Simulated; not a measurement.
# Sr₂CuP₂O₈: which moments are parallel?

Sr₂CuP₂O₈ in the monoclinic space group C2/m. Collinear spins, PBE+U. Arrows show the moments; their direction in space is only a way to draw them. Other atoms are drawn small. Thin lines mark a cell that repeats in the calculation.

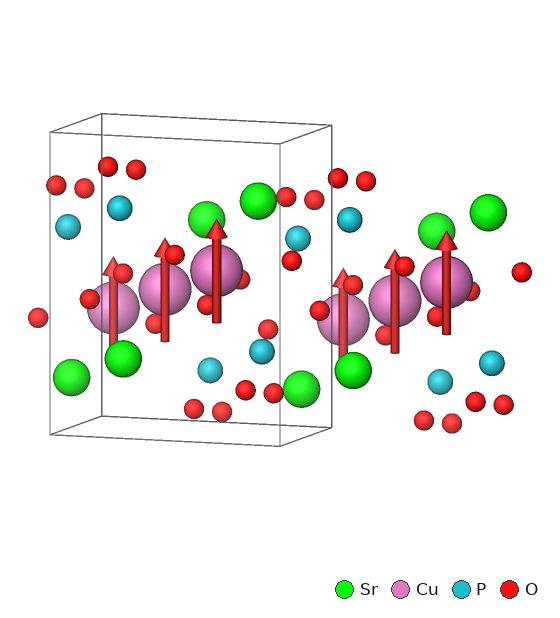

The Cu atoms carry 0.67 μB each, as the program attributes them to the atoms. The cell that ran holds one such atom, so the moments of all Cu atoms are parallel by construction. One run doesn't tell whether another order has a lower energy.

Run time: 26 s on 4 threads of Intel Xeon Platinum 8488C (Sapphire Rapids), shared host (SCF, PBE+U, spin-polarised, Sr2CuP2O8, 13 atoms, k-mesh 6×6×4, cutoff 420 eV).
